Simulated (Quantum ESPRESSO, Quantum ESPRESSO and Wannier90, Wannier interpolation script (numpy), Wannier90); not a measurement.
**FePt: cost and accuracy of the Hall conductivities**

Cheaper and tighter settings are run for FePt. Which results move, and what do they cost?

Program: Quantum ESPRESSO and Wannier90. Level of theory: PBE, plane waves, spinors with spin–orbit coupling; Wannier interpolation. Results are calculated unless marked as measured.

**What experiment says.** Anomalous Hall conductivity: 1267 S/cm in size; the part that does not scale with the conductivity (intrinsic and side jump) in epitaxial L1₀ films, from K. M. Seemann et al., arXiv:0811.1258 (2008).

Most raw output is cut from this account.

## (1) The starting structure

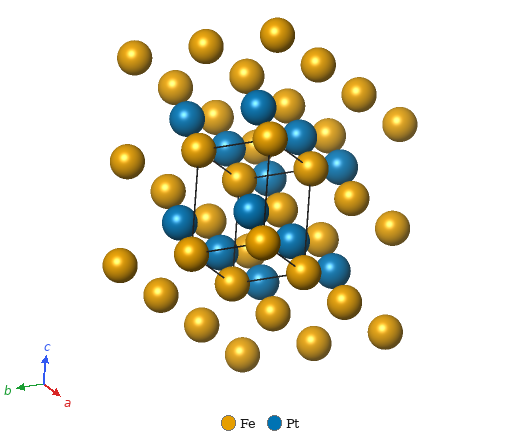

Start, viewed from a free direction; iron orange, platinum blue. 3×2×2 cells are drawn. Some periodic images of atoms are drawn too.

The cell is taken from the Crystallography Open Database. 

## (2) Self-consistent run, Quantum ESPRESSO

Anomalous and spin Hall currents need spin–orbit coupling here, so the states are spinors from the start. The run fixes the density and the energy scale for the windows of the Wannier step. With the coupling on, the direction of the moments lowers the symmetry and decides which components may be finite.

Starting order: parallel moments, majority spin along (0.00, 0.00, 1.00).

File scf.in:

```
&control
  calculation = 'scf', prefix = 'w', outdir = './tmp', pseudo_dir = './pseudo'
/
&system
  ibrav = 0, nat = 2, ntyp = 2
  ecutwfc = 68
  occupations = 'smearing', smearing = 'fd', degauss = 0.003675
  nbnd = 55
  noncolin = .true., lspinorb = .true.
  starting_magnetization(1) = 0.262, angle1(1) = 0.0000, angle2(1) = 0.0000
/
&electrons
  conv_thr = 1e-09, mixing_beta = 0.4, mixing_mode = 'plain', electron_maxstep = 100
/
CELL_PARAMETERS angstrom
 2.72350000 0.00000000 0.00000000
 0.00000000 2.72350000 0.00000000
 0.00000000 0.00000000 3.72000000
ATOMIC_SPECIES
 Fe 1.0 Fe.upf
 Pt 1.0 Pt.upf
ATOMIC_POSITIONS crystal
 Fe 0.00000000 0.00000000 0.00000000
 Pt 0.50000000 0.50000000 0.50000000
K_POINTS automatic
 6 6 5 0 0 0
```

Started as:

```bash
> OMP_NUM_THREADS=1 mpirun -n 4 pw.x -nk 4 -in scf.in > scf.out
```

Wall time 40 s (4 MPI ranks of Intel Xeon at 2.70GHz, shared host); 2.6 min of CPU time.

This step gave:

```yaml
fermi_energy: 20.79 eV
magnetization: 0, 0, 3.37 μB
absolute_magnetization: 3.55 μB
```

The run ends ferromagnetic, in the typed pattern.

## (3) Non-self-consistent run

This interface needs every point of a uniform mesh, without symmetry, and many empty states for the outer window.

File nscf.in:

```
&control
  calculation = 'nscf', prefix = 'w', outdir = './tmp', pseudo_dir = './pseudo', verbosity = 'low'
/
&system
  ibrav = 0, nat = 2, ntyp = 2
  ecutwfc = 68
  occupations = 'smearing', smearing = 'fd', degauss = 0.003675
  nbnd = 90
  noncolin = .true., lspinorb = .true.
  starting_magnetization(1) = 0.262, angle1(1) = 0.0000, angle2(1) = 0.0000
  nosym = .true., noinv = .true.
/
&electrons
  conv_thr = 1e-09, mixing_beta = 0.4, mixing_mode = 'plain', electron_maxstep = 100, diago_full_acc = .true.
/
CELL_PARAMETERS angstrom
 2.72350000 0.00000000 0.00000000
 0.00000000 2.72350000 0.00000000
 0.00000000 0.00000000 3.72000000
ATOMIC_SPECIES
 Fe 1.0 Fe.upf
 Pt 1.0 Pt.upf
ATOMIC_POSITIONS crystal
 Fe 0.00000000 0.00000000 0.00000000
 Pt 0.50000000 0.50000000 0.50000000
K_POINTS crystal
48
 0.0000000000 0.0000000000 0.0000000000 0.02083333
 0.0000000000 0.0000000000 0.3333333333 0.02083333
 0.0000000000 0.0000000000 0.6666666667 0.02083333
 ... (the rest of the uniform mesh)
```

Started as:

```bash
> OMP_NUM_THREADS=1 mpirun -n 4 pw.x -nk 4 -in nscf.in > nscf.out
```

Wall time 65 s (4 MPI ranks).

## (4) Overlaps, projections and spin matrices

Overlaps between neighbouring points give spreads and the position operator; the spin matrices serve the spin current.

File pw2wan.in:

```
&inputpp
  outdir = './tmp', prefix = 'w', seedname = 'w'
  write_mmn = .true., write_amn = .true., write_spn = .true., spn_formatted = .true.
/
```

Started as:

```bash
> OMP_NUM_THREADS=1 mpirun -n 4 pw2wannier90.x -in pw2wan.in > pw2wannier90.out
```

It took 15 s on 4 MPI ranks.

## (5) Subspace and localisation

Wannier90 first disentangles the subspace, then fixes the gauge.

File w.win:

```
num_wann = 36
num_bands = 74
exclude_bands = 1-16
dis_win_max = 65.86
dis_froz_max = 22.79
dis_num_iter = 200
dis_conv_tol = 1e-7
dis_mix_ratio = 0.8
num_iter = 200
conv_tol = 1e-6
conv_window = 4
num_print_cycles = 50
guiding_centres = true
spinors = true
spn_formatted = true
write_u_matrices = true
begin projections
f=0.000000,0.000000,0.000000:s;p;d
f=0.500000,0.500000,0.500000:s;p;d
end projections
begin unit_cell_cart
ang
 2.72350000 0.00000000 0.00000000
 0.00000000 2.72350000 0.00000000
 0.00000000 0.00000000 3.72000000
end unit_cell_cart
begin atoms_frac
Fe 0.00000000 0.00000000 0.00000000
Pt 0.50000000 0.50000000 0.50000000
end atoms_frac
mp_grid = 4 4 3
begin kpoints
 0.0000000000 0.0000000000 0.0000000000
 0.0000000000 0.0000000000 0.3333333333
 0.0000000000 0.0000000000 0.6666666667
 ... (the rest of the uniform mesh)
end kpoints
```

Started as:

```bash
> OMP_NUM_THREADS=1 mpirun -n 4 wannier90.x w > wannier90.out
```

Numbers from this step:

```
gauge-invariant spread : 23.01 Å²
diagonal spread        : 0.004217 Å²
off-diagonal spread    : 5.732 Å²
total spread           : 28.75 Å²
```

Interpolated by postw90 (geninterp) along a path through the zone, the model misses the run's bands near the Fermi energy by 28 meV r.m.s. (243 meV at most).

## (6) Sums over the zone

Now the model is summed over the zone. Several meshes show the convergence; the finer ones use the symmetry of the state to skip equivalent points.

A script takes Wannier90's subspace and gauge as they are, with no iterations of its own, and reads the exact spin matrices. Pairs of states closer than 0.02 eV are damped in the spin and orbital sums (the key broadening serves the optics alone). Meshes are rounded to multiples of the Wannier mesh, and the results are averaged over the point group, which imposes its zeros and equalities. The key l_leaves_out drops the listed p shells from the orbital operator. Vectors are given as (σ_yz, σ_zx, σ_xy). The axis is that of the majority spin, which the programs print as a positive magnetization (up less down electrons); the magnetic moment of electrons points against their spin, so papers that count along it give the other sign.

File berry.in:

```
seed = w
model = wannier90
reduce_mesh = true
fermi_energy = 20.78677
temperature = 300
threads = 4
electrons = 18
moments = 0.000 -0.000 3.046  -0.000 -0.000 0.394
meshes = 28 28 21  60 60 45  92 92 69
outer_window = 10.86 65.86
frozen_window = 10.86 22.79
l_leaves_out = 2 5  # p shells of the metals
broadening = 0.2
plane = -0.5 -0.0 -0.5  1 0 0  0 0 1
plane_points = 61
node_window = 0.2
node_mesh = 14
```

Started as:

```bash
> python berry.py berry.in
```

It took 1.8 min on 4 threads; peak memory 0.31 GiB.

The model follows the run's bands within 1.5 eV of the Fermi energy to 28 meV r.m.s. and 243 meV at worst, inside the 50 and 400 meV that were set as limits.

On the meshes from coarse to fine the Hall conductivity along the spin axis at 300 K reads -792, -749 and -785 S/cm. The last step changes it by about 5 %.

On the meshes from coarse to fine the spin Hall component z:xy at 300 K reads 287, 311 and 313 (hbar/e) S/cm. The last step changes it by under 1 %, so at the Fermi energy the sum has settled for this model.

T = 300 K, mesh [92, 92, 69]. Table of anomalous Hall conductivity, xy by shift of the Fermi energy, zero at the neutral filling:

| shift of the Fermi energy (eV) | anomalous Hall conductivity, xy (S/cm) |
| --- | --- |
| -1.4 | -1443 |
| -1.2 | -1346 |
| -1.0 | -1993 |
| -0.8 | -2060 |
| -0.6 | -1942 |
| -0.4 | -1212 |
| -0.2 | -939 |
| 0.0 | -785 |
| 0.2 | -675 |
| 0.4 | -452 |
| 0.6 | 19.2 |
| 0.8 | -44.3 |
| 1.0 | 109 |
| 1.2 | 1302 |
| 1.4 | 952 |

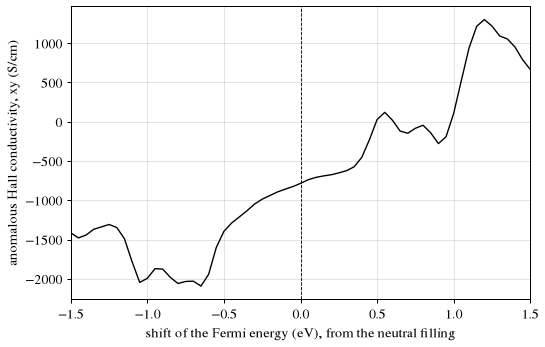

Anomalous Hall conductivity, xy against shift of the Fermi energy.

T = 300 K, mesh [92, 92, 69]. Table of spin Hall conductivity, z:xy by shift of the Fermi energy, zero at the neutral filling:

| shift of the Fermi energy (eV) | spin Hall conductivity, z:xy ((hbar/e) S/cm) |
| --- | --- |
| -1.4 | 734 |
| -1.2 | 581 |
| -1.0 | 597 |
| -0.8 | 580 |
| -0.6 | 864 |
| -0.4 | 573 |
| -0.2 | 374 |
| 0.0 | 313 |
| 0.2 | 300 |
| 0.4 | 327 |
| 0.6 | 436 |
| 0.8 | 489 |
| 1.0 | 572 |
| 1.2 | 611 |
| 1.4 | 569 |

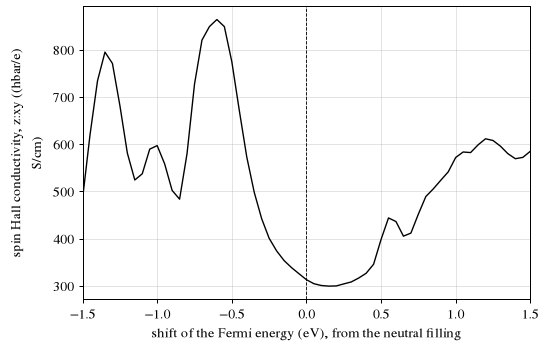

Spin Hall conductivity, z:xy against shift of the Fermi energy.

## (7) The state with spin–orbit coupling, Quantum ESPRESSO

The chain is run anew with the cutoff, the self-consistent mesh, the Wannier mesh and the top of the frozen window raised together, so their effects aren't told apart.

Starting order: parallel moments, majority spin along (0.00, 0.00, 1.00).

scf.in: that of step 2 with these lines changed.

```diff
@@ -5,3 +5,3 @@
   ibrav = 0, nat = 2, ntyp = 2
-  ecutwfc = 68
+  ecutwfc = 77
   occupations = 'smearing', smearing = 'fd', degauss = 0.003675
@@ -25,2 +25,2 @@
 K_POINTS automatic
- 6 6 5 0 0 0
+ 8 8 6 0 0 0
```

Started as:

```bash
> OMP_NUM_THREADS=1 mpirun -n 4 pw.x -nk 4 -in scf.in > scf.out
```

It took 70 s on 4 MPI ranks.

This step gave:

- Fermi energy: 20.69 eV
- magnetization: 0, 0, 3.36 μB
- absolute magnetization: 3.54 μB

The run ends ferromagnetic, in the typed pattern.

Against the run before, the free energy moves by -217 meV an atom.

## (8) Subspace and localisation

Wannier90 is run for this member, with up to 200 localisation steps.

w.win: that of step 5 with these lines changed.

```diff
@@ -3,4 +3,4 @@
 exclude_bands = 1-16
-dis_win_max = 65.86
-dis_froz_max = 22.79
+dis_win_max = 65.37
+dis_froz_max = 23.69
 dis_num_iter = 200
@@ -30,7 +30,7 @@
 end atoms_frac
-mp_grid = 4 4 3
+mp_grid = 5 5 4
 begin kpoints
  0.0000000000 0.0000000000 0.0000000000
- 0.0000000000 0.0000000000 0.3333333333
- 0.0000000000 0.0000000000 0.6666666667
+ 0.0000000000 0.0000000000 0.2500000000
+ 0.0000000000 0.0000000000 0.5000000000
  ... (the rest of the uniform mesh)
```

Started as:

```bash
> OMP_NUM_THREADS=1 mpirun -n 4 wannier90.x w > wannier90.out
```

Read from the output:

- gauge-invariant spread: 24.16 Å²
- diagonal spread: 0.005687 Å²
- off-diagonal spread: 6.083 Å²
- total spread: 30.25 Å²

Interpolated by postw90 (geninterp) along a path through the zone, the model misses the run's bands near the Fermi energy by 16 meV r.m.s. (121 meV at most).

## (9) Berry-phase sums

The same sums are made on Wannier90's model.

File berry.in:

```
seed = w
model = wannier90
reduce_mesh = true
fermi_energy = 20.68950
temperature = 300
threads = 4
electrons = 18
moments = -0.000 0.000 3.030  -0.000 0.000 0.396
meshes = 30 30 24  60 60 48  90 90 72
outer_window = 10.87 65.37
frozen_window = 10.87 23.69
l_leaves_out = 2 5  # p shells of the metals
broadening = 0.2
plane = -0.5 -0.0 -0.5  1 0 0  0 0 1
plane_points = 61
node_window = 0.2
node_mesh = 14
```

Started as:

```bash
> python berry.py berry.in
```

The job ended after 2.5 min (4 threads; peak memory 0.45 GiB; 8.6 min of CPU time).

Counting electrons on the dense mesh moves the Fermi energy by +57 meV from the typed one; the mesh and smearing of the self-consistent run and the miss of the model all enter. All sums of the script use the moved value.

The model follows the run's bands within 1.5 eV of the Fermi energy to 16 meV r.m.s. and 121 meV at worst, inside the 50 and 400 meV that were set as limits.

On the meshes from coarse to fine the Hall conductivity along the spin axis at 300 K reads -821, -802 and -834 S/cm. The last step changes it by about 4 %.

On the meshes from coarse to fine the spin Hall component z:xy at 300 K reads 335, 323 and 325 (hbar/e) S/cm. The last step changes it by under 1 %, so at the Fermi energy the sum has settled for this model.

## (10) SCF on spinors, Quantum ESPRESSO

Starting order: parallel moments, majority spin along (0.00, 0.00, 1.00).

scf.in: that of step 7 with these lines changed.

```diff
@@ -5,3 +5,3 @@
   ibrav = 0, nat = 2, ntyp = 2
-  ecutwfc = 77
+  ecutwfc = 90
   occupations = 'smearing', smearing = 'fd', degauss = 0.003675
@@ -25,2 +25,2 @@
 K_POINTS automatic
- 8 8 6 0 0 0
+ 10 10 7 0 0 0
```

Started as:

```bash
> OMP_NUM_THREADS=1 mpirun -n 4 pw.x -nk 4 -in scf.in > scf.out
```

Elapsed: 2.5 min, on 4 MPI ranks.

Numbers from this step:

| Quantity | Value |
| --- | --- |
| Fermi energy | 20.79 eV |
| magnetization | 0, 0, 3.34 μB |
| absolute magnetization | 3.52 μB |

The run ends ferromagnetic, in the typed pattern.

Against the run before, the free energy moves by -18 meV an atom.

## (11) Subspace and localisation

w.win: that of step 8 with these lines changed.

```diff
@@ -3,4 +3,4 @@
 exclude_bands = 1-16
-dis_win_max = 65.37
-dis_froz_max = 23.69
+dis_win_max = 65.69
+dis_froz_max = 24.79
 dis_num_iter = 200
@@ -30,7 +30,7 @@
 end atoms_frac
-mp_grid = 5 5 4
+mp_grid = 6 6 5
 begin kpoints
  0.0000000000 0.0000000000 0.0000000000
- 0.0000000000 0.0000000000 0.2500000000
- 0.0000000000 0.0000000000 0.5000000000
+ 0.0000000000 0.0000000000 0.2000000000
+ 0.0000000000 0.0000000000 0.4000000000
  ... (the rest of the uniform mesh)
```

Started as:

```bash
> OMP_NUM_THREADS=1 mpirun -n 4 wannier90.x w > wannier90.out
```

This step gave:

- gauge-invariant spread: 24.72 Å²
- diagonal spread: 0.009453 Å²
- off-diagonal spread: 6.680 Å²
- total spread: 31.41 Å²

Interpolated by postw90 (geninterp) along a path through the zone, the model misses the run's bands near the Fermi energy by 5.4 meV r.m.s. (41 meV at most).

## (12) Sums over the zone

File berry.in:

```
seed = w
model = wannier90
reduce_mesh = true
fermi_energy = 20.78890
temperature = 300
threads = 4
electrons = 18
moments = 0.000 0.000 3.019  0.000 0.000 0.388
meshes = 30 30 25  60 60 50  90 90 75
outer_window = 10.87 65.69
frozen_window = 10.87 24.79
l_leaves_out = 2 5  # p shells of the metals
broadening = 0.2
plane = -0.5 -0.0 -0.5  1 0 0  0 0 1
plane_points = 61
node_window = 0.2
node_mesh = 14
```

Started as:

```bash
> python berry.py berry.in
```

Wall time 2.9 min (4 threads); peak memory 0.72 GiB; 9.7 min of CPU time.

Counting electrons on the dense mesh moves the Fermi energy by -29 meV from the typed one; the mesh and smearing of the self-consistent run and the miss of the model all enter. All sums of the script use the moved value.

The model follows the run's bands within 1.5 eV of the Fermi energy to 5.4 meV r.m.s. and 41 meV at worst, inside the 50 and 400 meV that were set as limits.

On the meshes from coarse to fine the Hall conductivity along the spin axis at 300 K reads -834, -836 and -833 S/cm. The last step changes it by under 1 %, so at the Fermi energy the sum has settled for this model.

On the meshes from coarse to fine the spin Hall component z:xy at 300 K reads 333, 331 and 331 (hbar/e) S/cm. The last step changes it by under 1 %, so at the Fermi energy the sum has settled for this model.

## (13) Side by side

| run | Hall conductivity along the spin axis (S/cm) | spin Hall conductivity ((hbar/e) S/cm) | miss along the path near the Fermi energy, r.m.s. (eV) |
| --- | --- | --- | --- |
| 925.2 eV, SCF 6×6×5, Wannier 4×4×3 | -785 | 313 | 0.0279 |
| 1047.6 eV, SCF 8×8×6, Wannier 5×5×4 | -834 | 325 | 0.0159 |
| 1224.5 eV, SCF 10×10×7, Wannier 6×6×5 | -833 | 331 | 0.0054 |

The runs together. The anomalous Hall conductivity by shift of the Fermi energy, zero at the neutral filling:

| shift of the Fermi energy (eV) | 925.2 eV, SCF 6×6×5, Wannier 4×4×3 (S/cm) | 1047.6 eV, SCF 8×8×6, Wannier 5×5×4 (S/cm) | 1224.5 eV, SCF 10×10×7, Wannier 6×6×5 (S/cm) |
| --- | --- | --- | --- |
| -1.50 | -1415 | -1284 | -1333 |
| -1.25 | -1308 | -1580 | -1628 |
| -1.00 | -1993 | -1589 | -1667 |
| -0.75 | -2034 | -2174 | -2074 |
| -0.50 | -1395 | -1670 | -1642 |
| -0.25 | -986 | -1056 | -1113 |
| 0.00 | -785 | -834 | -833 |
| 0.25 | -651 | -600 | -656 |
| 0.50 | 28.9 | 215 | 188 |
| 0.75 | -82.6 | -38.2 | -70.6 |
| 1.00 | 109 | 244 | 199 |
| 1.25 | 1218 | 1098 | 1165 |
| 1.50 | 665 | 843 | 863 |

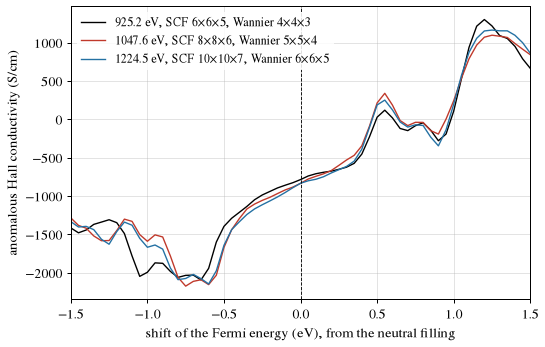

Anomalous Hall conductivity, plotted against shift of the Fermi energy.

## (14) What came out

- Hall conductivity along the spin axis, 925.2 eV, SCF 6×6×5, Wannier 4×4×3: -785 S/cm
- Hall conductivity along the spin axis, 1047.6 eV, SCF 8×8×6, Wannier 5×5×4: -834 S/cm
- Hall conductivity along the spin axis, 1224.5 eV, SCF 10×10×7, Wannier 6×6×5: -833 S/cm

From the first to the last of the runs compared the Hall conductivity along the spin axis goes from -785 to -833 S/cm; the last two runs differ by about 1, less than the last mesh step of their own sums (32), so at the Fermi energy no effect of these settings is shown. In doubt for 925.2 eV, SCF 6×6×5, Wannier 4×4×3: the spin Hall value (on the coarsest mesh the averaging over the point group removed a part that isn't small against it). The spin Hall value goes 313? → 325 → 331 (? marks a value in doubt). The net moment goes 3.37 → 3.36 → 3.34 μB, and the miss along the path 28 → 16 → 5.4 meV. Only the intrinsic part is computed; wherever there are carriers, scattering adds side-jump and skew parts of either sign. The typed magnetic state was kept.

Computed beside measured (sizes):

| run | computed (S/cm) | measured | ratio |
| --- | --- | --- | --- |
| 925.2 eV, SCF 6×6×5, Wannier 4×4×3 | 785 | 1267 | 0.62 |
| 1047.6 eV, SCF 8×8×6, Wannier 5×5×4 | 834 | 1267 | 0.66 |
| 1224.5 eV, SCF 10×10×7, Wannier 6×6×5 | 833 | 1267 | 0.66 |

How well it matches: The last run gives 0.66 of the measured value, the right size but not more. The cited paper computes 818 S/cm itself, close to the value here, so the miss is not peculiar to this run. The measured part still holds the side jump, and samples differ; the intrinsic part is sensitive to where the functional puts states near the Fermi energy.

[Logs and program files are shortened in this print: banners, set-up blocks, solver, clock and traceback lines can be left out without a mark of their own.]

[Logs are printed without paths, hosts, clocks, repeated set-up lines and the standing remarks that a program may print on its own settings, such as how far it seeks lower states.]

[Hosts, paths, dates, database ids (printed as entryN), source tags and the programs' standing remarks are cut or masked in the printed files.]

[Where a cell is said to come from a database of computed structures, the database is the Materials Project.]

[Lattice constants of own cells that a recipe calls measured were typed without a cited source.]

[This study's Quantum ESPRESSO runs used version 7.5.]
